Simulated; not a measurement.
# AlF− (doublet): correlated methods under varied settings

What do other methods and options give for AlF− (doublet) at this geometry, and how long do they take?

The runs use an electronic-structure code, Gaussian basis; the settings change from run to run.

24 further runs of the same task are left out: 9 for a known fault of the program, 5 that didn't finish, 10 set aside as unsound or not needed.

## Step 1: The geometry

The geometry is a PBE0/def2-TZVPD stationary point (not a proven minimum) of the parent state, kept for this charge and spin.

2 atoms, charge -1, spin multiplicity 2.

Atoms are counted from 1 here; the program's logs count them from 0.

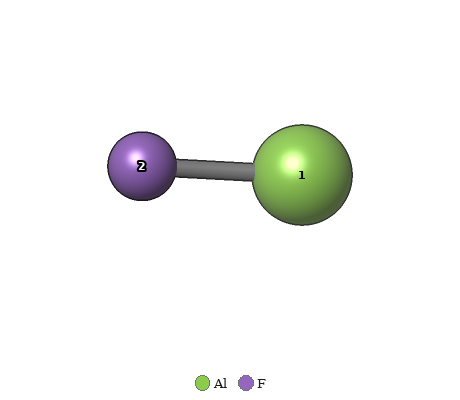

The structure; aluminium green, fluorine purple; atoms are numbered from 1 in the order of the file.

## Step 2: BCCD/aug-cc-pVDZ

Contents of in.yaml:

```yaml
crystal:
  periodic: [false, false, false]
  atoms:
    - {symbol: Al, position_ang: [0.000000, 0.000000, 0.000000]}
    - {symbol: F, position_ang: [0.000000, 0.000000, 1.719000]}
basis:
  gaussian: {orbitals: aug-cc-pVDZ}
total_charge: -1
magnetization: {spin_polarized: false, initial_magnetization: 1}
hamiltonian: {xc: {name: r2SCAN}}
correlation: {method: bccd, electrons: valence}
scf: {lower_state_search: off}
```

The run is started by

```bash
> dft run in.yaml --threads 1 --pin off --events-out ev --progress --plain --max-ram 2393MiB
```

Log, cut to the lines that bear on the results:

```text
Functional definition: r2SCAN
  name "r2SCAN"
  cite "Furness, Kaplan, Ning, Perdew & Sun, J. Phys. Chem. Lett. 11, 8208 (2020) doi:10.1021/acs.jpclett.0c02405"
  cite "Furness, Kaplan, Ning, Perdew & Sun, J. Phys. Chem. Lett. 11, 9248 (2020) doi:10.1021/acs.jpclett.0c03077"
  parent r2scan
[...]
482 factors; integrals over basis functions are off by at most 6.1e-4 eV
[...]
mean field -9313.75910129 eV, -342.2743338796 hartree, gradient 2.3e-6 eV, S^2 0.750000; 0 other end points of the search recorded, 0 dependent functions left out
6 core orbitals not correlated: weight in the atoms' cores, before any rotation towards them, 1.000 or more for the frozen orbitals, at most 0.000 for the correlated occupied ones
reference -9290.29459804 eV, -341.4120292901 hartree; 6, 5 occupied and 38, 39 virtual orbitals, 482 factors
second order -7.51733144 eV of doubles, -0.22451148 eV of singles
cycle   1  -7.42321879 eV  change    3.1e-1 eV  update   1.1e-1
[...]
cycle  12  -7.78970411 eV  change   -6.5e-6 eV  update   8.6e-6
Total energy: -9298.08430215 eV, -341.6982956359 hartree
Checks for a lower state left out: stability, starts, cluster_reference, orbital_swaps, neighbouring_geometries, increment
```

Wall time 2.4 s (1 thread of Arm Neoverse V2, shared host).

From the report: correlation -7.7897 eV; largest double amplitude 0.11.

## Step 3: HF/6-31G

Contents of in.yaml:

```yaml
crystal:
  periodic: [false, false, false]
  atoms:
    - {symbol: Al, position_ang: [0.000000, 0.000000, 0.000000]}
    - {symbol: F, position_ang: [0.000000, 0.000000, 1.719000]}
basis:
  gaussian: {orbitals: 6-31G}
total_charge: -1
magnetization: {spin_polarized: false, initial_magnetization: 1}
hamiltonian: {xc: hf}
output: {orbitals: {seedname: orbitals}}
```

Same command.

Log:

```text
Functional definition: HF
  name "HF"
  cite "Fock, Z. Phys. 61, 126 (1930) doi:10.1007/BF01340294"
  parent pbe
  exchange = exact_x
  correlation = 0
216 factors; integrals over basis functions are off by at most 2.6e-4 eV
mean field evaluation 1: about -9287.1353 eV, gradient 2.4e1 eV
mean field evaluation 2: about -9287.3110 eV, gradient 2.2e1 eV
mean field evaluation 4: about -9288.3499 eV, gradient 1.2e0 eV
mean field evaluation 8: about -9288.3648 eV, gradient 2.2e-1 eV
mean field evaluation 16: about -9288.3477 eV, gradient 9.8e-1 eV
mean field -9288.36558548 eV, -341.3411393861 hartree, gradient 5.7e-5 eV, S^2 0.750000; 0 other end points of the search recorded, 0 dependent functions left out
reference -9288.36558548 eV, -341.3411393861 hartree; 12, 11 occupied and 10, 11 virtual orbitals, 216 factors
Total energy: -9288.36558548 eV, -341.3411393861 hartree
```

Wall time 0.09 s (1 thread of Arm Neoverse V2, shared host).

## Step 4: CCSD on UHF/cc-pVTZ

Contents of in.yaml:

```yaml
crystal:
  periodic: [false, false, false]
  atoms:
    - {symbol: Al, position_ang: [0.000000, 0.000000, 0.000000]}
    - {symbol: F, position_ang: [0.000000, 0.000000, 1.719000]}
basis:
  gaussian: {orbitals: cc-pVTZ}
total_charge: -1
magnetization: {spin_polarized: true, initial_magnetization: 1}
correlation: {method: ccsd, electrons: valence}
```

Launched as before.

Log, cut to the lines that bear on the results:

```text
Functional definition: HF
  name "HF"
  cite "Fock, Z. Phys. 61, 126 (1930) doi:10.1007/BF01340294"
  parent pbe
[...]
406 factors; integrals over basis functions are off by at most 1.2e-3 eV
[...]
mean field -9291.05310483 eV, -341.4399039005 hartree, gradient 7.7e-6 eV, S^2 0.783664; 6 other end points of the search recorded, 0 dependent functions left out
determinant -9291.05310483 eV, -341.4399039005 hartree, with singles and doubles -9299.98318335 eV, -341.7680782329 hartree
determinant -9289.00078739 eV, -341.3644826255 hartree, with singles and doubles -9298.19980103 eV, -341.7025401417 hartree
determinant -9287.90052740 eV, -341.3240488168 hartree, with singles and doubles -9297.08074355 eV, -341.6614155377 hartree
6 core orbitals not correlated: weight in the atoms' cores, before any rotation towards them, 1.000 or more for the frozen orbitals, at most 0.000 for the correlated occupied ones
reference -9291.05310483 eV, -341.4399039005 hartree; 6, 5 occupied and 52, 53 virtual orbitals, 406 factors
second order -8.59437753 eV of doubles, -0.00000000 eV of singles
cycle   1  -8.89479628 eV  change   -8.8e-1 eV  update   2.3e-2
[...]
cycle   9  -8.91543133 eV  change    1.1e-5 eV  update   1.2e-5
Total energy: -9299.96853616 eV, -341.7675399590 hartree
```

Wall time 2.8 s (1 thread of Arm Neoverse V2, shared host).

From the report: ⟨S²⟩ of the determinant 0.784 (pure doublet: 0.75); correlation -8.9154 eV; T1 0.020; largest double amplitude 0.11.

## Step 5: CCSD(T)/cc-pVTZ-DK

Contents of in.yaml:

```yaml
crystal:
  periodic: [false, false, false]
  atoms:
    - {symbol: Al, position_ang: [0.000000, 0.000000, 0.000000]}
    - {symbol: F, position_ang: [0.000000, 0.000000, 1.719000]}
basis:
  gaussian: {orbitals: cc-pVTZ-DK}
total_charge: -1
magnetization: {spin_polarized: true, initial_magnetization: 1}
hamiltonian: {xc: {name: B3LYP}}
correlation: {method: ccsd_t, electrons: outside_noble_gas, diis_vectors: 4}
```

The command is unchanged.

Log, cut to the lines that bear on the results:

```text
Functional definition: B3LYP
  name "B3LYP"
  cite "Stephens, Devlin, Chabalowski & Frisch, J. Phys. Chem. 98, 11623 (1994) doi:10.1021/j100096a001"
  cite "Becke, Phys. Rev. A 38, 3098 (1988) doi:10.1103/PhysRevA.38.3098"
  cite "Lee, Yang & Parr, Phys. Rev. B 37, 785 (1988) doi:10.1103/PhysRevB.37.785"
  cite "Vosko, Wilk & Nusair, Can. J. Phys. 58, 1200 (1980) doi:10.1139/p80-159"
[...]
406 factors; integrals over basis functions are off by at most 1.2e-3 eV
[...]
mean field -9331.17847339 eV, -342.9144839973 hartree, gradient 4.7e-6 eV, S^2 0.755749; 2 other end points of the search recorded, 0 dependent functions left out
6 core orbitals not correlated: weight in the atoms' cores, before any rotation towards them, 1.000 or more for the frozen orbitals, at most 0.000 for the correlated occupied ones
reference -9304.79279088 eV, -341.9448280496 hartree; 6, 5 occupied and 52, 53 virtual orbitals, 406 factors
second order -9.02890514 eV of doubles, -0.29817363 eV of singles
cycle   1  -8.89335522 eV  change    4.2e-1 eV  update   9.3e-2
[...]
cycle  12  -9.24936323 eV  change   -2.8e-6 eV  update   6.5e-6
perturbative correction -0.32011177 eV, -0.0117638905 hartree
Total energy: -9314.36226587 eV, -342.2964997694 hartree
Relativity: scalar
```

It took 3.1 s on 1 thread of Arm Neoverse V2, shared host.

From the report: ⟨S²⟩ of the determinant 0.756 (pure doublet: 0.75); correlation -9.5695 eV; T1 0.012; largest double amplitude 0.11. The orbitals are Kohn-Sham ones, so correlation energy and T1 don't compare with those on Hartree-Fock orbitals.

## Step 6: NEVPT4(SD)(1,2)/def2-SVP

Contents of in.yaml:

```yaml
crystal:
  periodic: [false, false, false]
  atoms:
    - {symbol: Al, position_ang: [0.000000, 0.000000, 0.000000]}
    - {symbol: F, position_ang: [0.000000, 0.000000, 1.719000]}
basis:
  gaussian: {orbitals: def2-SVP, point_charges: [{charge: -0.50, position_ang: [2.647, 0.554, 0.867]}]}
total_charge: -1
magnetization: {spin_polarized: false, initial_magnetization: 1}
correlation: {method: fic_nevpt4_sd, electrons: outside_noble_gas, active_space: {window: {electrons: 1, orbitals: 2}}}
```

The command is unchanged.

Log, cut to the lines that bear on the results:

```text
Functional definition: HF
  name "HF"
  cite "Fock, Z. Phys. 61, 126 (1930) doi:10.1007/BF01340294"
  parent pbe
[...]
286 factors; integrals over basis functions are off by at most 7.4e-4 eV
[...]
mean field -9283.13662782 eV, -341.1489787364 hartree, gradient 1.6e-6 eV, S^2 0.750000; 4 other end points of the search recorded, 0 dependent functions left out
reference -9283.13662782 eV, -341.1489787364 hartree; 12, 11 occupied and 20, 21 virtual orbitals, 286 factors
state -9283.13662782 eV, -341.1489787364 hartree
state -9283.13662782 eV, -341.1489787364 hartree; corrected -9289.82280510 eV, -341.3946912193 hartree
WARN: 1 active orbitals are nearly empty or full. The corrections depend on them more than the energy does, and are more stable in an active space without them
Total energy: -9289.82280510 eV, -341.3946912193 hartree
```

It took 0.36 s on 1 thread of Arm Neoverse V2, shared host.

From the report: 2 determinants; active occupations 1.00, 0.00. The report marks this result as in doubt.

## Step 7: CCSD(T) on UHF/6-31++G**

Contents of in.yaml:

```yaml
crystal:
  periodic: [false, false, false]
  atoms:
    - {symbol: Al, position_ang: [0.000000, 0.000000, 0.000000]}
    - {symbol: F, position_ang: [0.000000, 0.000000, 1.719000]}
basis:
  gaussian: {orbitals: "6-31++G**"}
total_charge: -1
magnetization: {spin_polarized: true, initial_magnetization: 1}
hamiltonian: {pseudopotentials: {relativity: none}}
correlation: {method: ccsd_t, electrons: all}
scf: {omitted_lower_state_checks: [cluster_reference]}
```

Launched as before.

Log, cut to the lines that bear on the results:

```text
Functional definition: HF
  name "HF"
  cite "Fock, Z. Phys. 61, 126 (1930) doi:10.1007/BF01340294"
  parent pbe
[...]
331 factors; integrals over basis functions are off by at most 6.7e-4 eV
[...]
mean field -9289.84639079 eV, -341.3955579775 hartree, gradient 6.2e-6 eV, S^2 0.762620; 7 other end points of the search recorded, 0 dependent functions left out
reference -9289.84639079 eV, -341.3955579775 hartree; 12, 11 occupied and 30, 31 virtual orbitals, 331 factors
second order -6.61092146 eV of doubles, -0.00000000 eV of singles
cycle   1  -6.60110630 eV  change    9.8e-3 eV  update   9.3e-2
[...]
cycle  10  -6.90082039 eV  change   -1.7e-5 eV  update   2.5e-5
perturbative correction -0.15714765 eV, -0.0057750697 hartree
Total energy: -9296.90435883 eV, -341.6549335188 hartree
Checks for a lower state left out: cluster_reference
```

It took 1.4 s on 1 thread of Arm Neoverse V2, shared host.

From the report: ⟨S²⟩ of the determinant 0.763 (pure doublet: 0.75); correlation -7.0580 eV; T1 0.014; largest double amplitude 0.09.

## Step 8: CCSD(T) on ROHF/6-31G*

Contents of in.yaml:

```yaml
crystal:
  periodic: [false, false, false]
  atoms:
    - {symbol: Al, position_ang: [0.000000, 0.000000, 0.000000]}
    - {symbol: F, position_ang: [0.000000, 0.000000, 1.719000]}
basis:
  gaussian: {orbitals: "6-31G*"}
total_charge: -1
magnetization: {spin_polarized: false, initial_magnetization: 1}
correlation: {method: ccsd_t, electrons: valence, diis_vectors: 12}
accuracy: high
output: {forces: true}
```

Launched as before.

Log, cut to the lines that bear on the results:

```text
Functional definition: HF
  name "HF"
  cite "Fock, Z. Phys. 61, 126 (1930) doi:10.1007/BF01340294"
  parent pbe
[...]
553 factors; integrals over basis functions are off by at most 3.5e-9 eV
[...]
mean field -9289.07169025 eV, -341.3670882577 hartree, gradient 2.5e-8 eV, S^2 0.750000; 3 other end points of the search recorded, 0 dependent functions left out
[...]
determinant -9289.07169025 eV, -341.3670882577 hartree, with singles and doubles -9295.39715072 eV, -341.5995446426 hartree
determinant -9286.91486164 eV, -341.2878262684 hartree, with singles and doubles -9293.48261782 eV, -341.5291868561 hartree
6 core orbitals not correlated: weight in the atoms' cores, before any rotation towards them, 1.000 or more for the frozen orbitals, at most 0.000 for the correlated occupied ones
reference -9289.07169025 eV, -341.3670882577 hartree; 6, 5 occupied and 22, 23 virtual orbitals, 553 factors
second order -5.98048994 eV of doubles, -0.02655240 eV of singles
cycle   1  -6.32553007 eV  change   -7.0e-5 eV  update   4.2e-4
[...]
cycle  16  -6.32562909 eV  change  -3.0e-10 eV  update  7.7e-10
perturbative correction -0.11206942 eV, -0.0041184754 hartree
[...]
Total energy: -9295.50938876 eV, -341.6036693144 hartree
Atom 0 at     0.000000     0.000000     0.000000 Å, force     0.000000    -0.000000    -0.174501 eV/Å
Atom 1 at     0.000000     0.000000     1.719000 Å, force    -0.000000     0.000000     0.174501 eV/Å
Dipole moment:    -0.000000    -0.000000     0.460060 e Å
```

Wall time 2.4 s (1 thread of Arm Neoverse V2, shared host).

From the report: correlation -6.4377 eV; T1 0.019; largest double amplitude 0.10.

## Step 9: CISD/def2-SVPD

Contents of in.yaml:

```yaml
crystal:
  periodic: [false, false, false]
  atoms:
    - {symbol: Al, position_ang: [0.000000, 0.000000, 0.000000]}
    - {symbol: F, position_ang: [0.000000, 0.000000, 1.719000]}
basis:
  gaussian: {orbitals: def2-SVPD}
total_charge: -1
magnetization: {spin_polarized: false, initial_magnetization: 1}
correlation: {active_space: {ras: {orbitals: [11, 1, 35], electrons: 23, max_holes: 2, max_particles: 2}, fixed_orbitals: true}}
```

The command is unchanged.

Log, cut to the lines that bear on the results:

```text
Functional definition: HF
  name "HF"
  cite "Fock, Z. Phys. 61, 126 (1930) doi:10.1007/BF01340294"
  parent pbe
[...]
433 factors; integrals over basis functions are off by at most 1.0e-3 eV
[...]
mean field -9285.51628852 eV, -341.2364296542 hartree, gradient 5.4e-8 eV, S^2 0.750000; 13 other end points of the search recorded, 0 dependent functions left out
reference -9285.51628852 eV, -341.2364296542 hartree; 12, 11 occupied and 35, 36 virtual orbitals, 433 factors
state -9292.55570956 eV, -341.4951236060 hartree
Total energy: -9292.55570956 eV, -341.4951236060 hartree
```

Run time: 29 s. Hardware: 1 thread of Arm Neoverse V2, shared host.

From the report: 102,421 determinants.

## Step 10: BCCD(T) on UHF/aug-cc-pVDZ

Contents of in.yaml:

```yaml
crystal:
  periodic: [false, false, false]
  atoms:
    - {symbol: Al, position_ang: [0.000000, 0.000000, 0.000000]}
    - {symbol: F, position_ang: [0.000000, 0.000000, 1.719000]}
basis:
  gaussian: {orbitals: aug-cc-pVDZ}
total_charge: -1
magnetization: {spin_polarized: true, initial_magnetization: 1}
correlation: {method: bccd_t, electrons: outside_noble_gas, diis_vectors: 1}
```

The command is unchanged.

Log, cut to the lines that bear on the results:

```text
Functional definition: HF
  name "HF"
  cite "Fock, Z. Phys. 61, 126 (1930) doi:10.1007/BF01340294"
  parent pbe
[...]
482 factors; integrals over basis functions are off by at most 6.1e-4 eV
[...]
mean field -9290.63513598 eV, -341.4245438287 hartree, gradient 2.8e-6 eV, S^2 0.767901; 20 other end points of the search recorded, 0 dependent functions left out
determinant -9290.63513598 eV, -341.4245438287 hartree, with singles and doubles -9298.15484483 eV, -341.7008880317 hartree
determinant -9290.02256350 eV, -341.4020322051 hartree, with singles and doubles -9297.50695702 eV, -341.6770785940 hartree
determinant -9289.48559285 eV, -341.3822988978 hartree, with singles and doubles -9297.01251032 eV, -341.6589080127 hartree
determinant -9289.10704022 eV, -341.3683873452 hartree, with singles and doubles -9296.67772093 eV, -341.6466047296 hartree
determinant -9287.94584345 eV, -341.3257141512 hartree, with singles and doubles -9295.10891316 eV, -341.5889521075 hartree
determinant -9287.75948076 eV, -341.3188654484 hartree, with singles and doubles -9295.46517763 eV, -341.6020445851 hartree
determinant -9287.66231598 eV, -341.3152947087 hartree, with singles and doubles -9294.52184112 eV, -341.5673776081 hartree
determinant -9287.61031452 eV, -341.3133836902 hartree, with singles and doubles -9294.27638012 eV, -341.5583570827 hartree
6 core orbitals not correlated: weight in the atoms' cores, before any rotation towards them, 1.000 or more for the frozen orbitals, at most 0.000 for the correlated occupied ones
reference -9290.63513598 eV, -341.4245438287 hartree; 6, 5 occupied and 38, 39 virtual orbitals, 482 factors
second order -7.16020583 eV of doubles, -0.00000000 eV of singles
cycle   1  -7.49396952 eV  change    2.6e-2 eV  update   1.3e-2
[...]
cycle  15  -7.49213634 eV  change   -5.5e-6 eV  update   8.3e-6
perturbative correction -0.23286173 eV, -0.0085575108 hartree
Total energy: -9298.36013405 eV, -341.7084322716 hartree
```

It took 7.5 s on 1 thread of Arm Neoverse V2, shared host.

From the report: ⟨S²⟩ of the determinant 0.768 (pure doublet: 0.75); correlation -7.7250 eV; largest double amplitude 0.11.

## Step 11: All runs side by side

Where basis and cores are those of an earlier UCCSDT(Q)/aug-cc-pVDZ run (-9298.3863 eV), and the state is the same kind, the miss against it is given. † marks a result that the program doubts.

```
                                             level         correlated  functions  energy (eV)  from UCCSDT(Q) (meV)    time
             BCCD/aug-cc-pVDZ (on r2SCAN orbitals)            valence         50   -9298.0843                 302.0   2.4 s
                                          HF/6-31G                            22   -9288.3656                        0.09 s
                               CCSD on UHF/cc-pVTZ            valence         64   -9299.9685                         2.8 s
            CCSD(T)/cc-pVTZ-DK (on B3LYP orbitals)  outside noble gas         64   -9314.3623                         3.1 s
NEVPT4(SD)(1,2)/def2-SVP (beside a point charge) †  outside noble gas         32   -9289.8228                        0.36 s
                          CCSD(T) on UHF/6-31++G**                all         42   -9296.9044                         1.4 s
                            CCSD(T) on ROHF/6-31G*            valence         34   -9295.5094                         2.4 s
                                    CISD/def2-SVPD                all         47   -9292.5557                          29 s
                        BCCD(T) on UHF/aug-cc-pVDZ  outside noble gas         50   -9298.3601                  26.2   7.5 s
```

## Step 12: Outcome

```
quantity                 value
    runs                     9
quickest      HF/6-31G, 0.09 s
 slowest  CISD/def2-SVPD, 29 s
```

Total energies in different bases, with other cores or another treatment of relativity can't be set against each other. CISD/def2-SVPD took 317 times as long as HF/6-31G; the jobs differ in more than the method. Among the correlated runs with a miss given, it spans +26 to +302 meV. Cores frozen from Kohn-Sham orbitals shift the total energy.
